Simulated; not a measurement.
The calculation's input:

```
crystal:
  lattice:
    - [4.4187735816, 0.0, 0.0]
    - [0.0, 4.4187735816, 0.0]
    - [0.0, 0.0, 4.9852603548]
  atoms:
    - { symbol: Rb, position: [0.0, 0.0, 0.0] }
    - { symbol: Ca, position: [0.5, 0.5, 0.5] }
    - { symbol: H, position: [0.0, 0.5, 0.5] }
    - { symbol: H, position: [0.5, 0.0, 0.5] }
    - { symbol: H, position: [0.5, 0.5, 0.0] }
basis:
  ecutwfc: 520.0
kpoints:
  mp_grid: { grid: [6, 6, 6] }
hamiltonian:
  xc: pbe
scf:
  occupations: { method: gaussian, width: 0.05 }
output:
  forces: true
  stress: true
  eigenvalues: true
  write_density: true
  write_potential: true
  elf: true
  volumetric_format: npy
```

Launched as:

```sh
dft run input.yaml --threads 1 --pin off --max-ram 2048MiB --backend cpu --events-out ev --progress --plain --runs-dir out
```

Below, planes, directions and counts refer to the conventional cell (a = 4.42 Å, b = 4.42 Å, c = 4.99 Å, α = 90.00°, β = 90.00°, γ = 90.00°).

Space group P4/mmm.

Level of theory: DFT PBE, scalar-relativistic, plane waves, PAW.

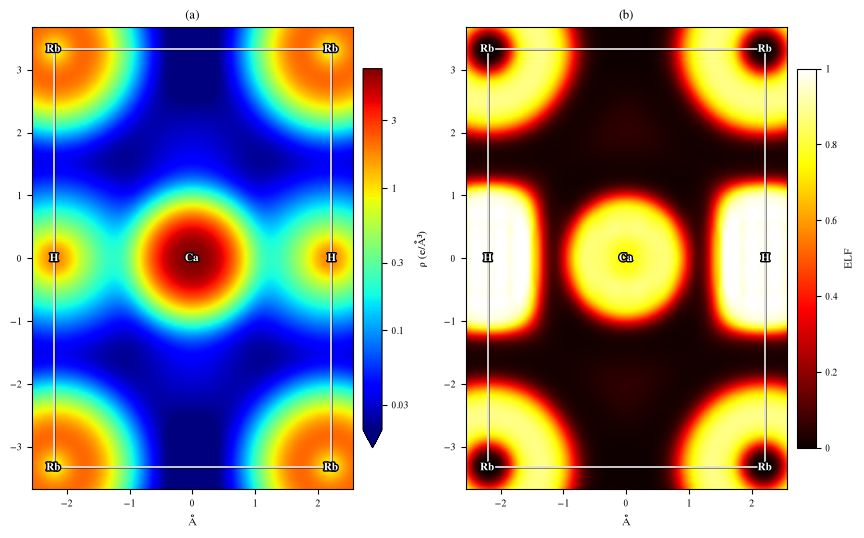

RbCaH3. (a) valence pseudo-density; (b) ELF on the (011) plane of the conventional cell.

In a PAW calculation such maps are meaningful between the atoms, not at the nuclei.

### Describe what can be read from this map.

The section cuts through Rb, Ca and H sites.
Ca–H (2.21 Å): the density is about 0.27 e/Å³ at the midpoint; the ELF climbs to about 1 towards the hydrogen; a hydride-like H with a filled shell, bound largely ionically.
Rb–H (3.33 Å): the density is about 0.04 e/Å³ at the midpoint; the ELF climbs to about 1 towards the hydrogen.
Between the atoms the lowest density in this plane is 0.01 e/Å³.
The features right at Rb and Ca lie inside the PAW spheres, where the map follows smoothed inner orbitals and isn't to be read closely.

### Does the calculation give a band gap?

It is gapped, with a Kohn–Sham gap of 3.2 eV on the k-point mesh, an upper bound to the gap of this method.

The PBE single point behind this (5 atoms in its input) needed 8.6 s of wall time on one thread of Arm Neoverse V1, with a peak memory of 0.38 GiB. The host was shared, and the program was a development build.
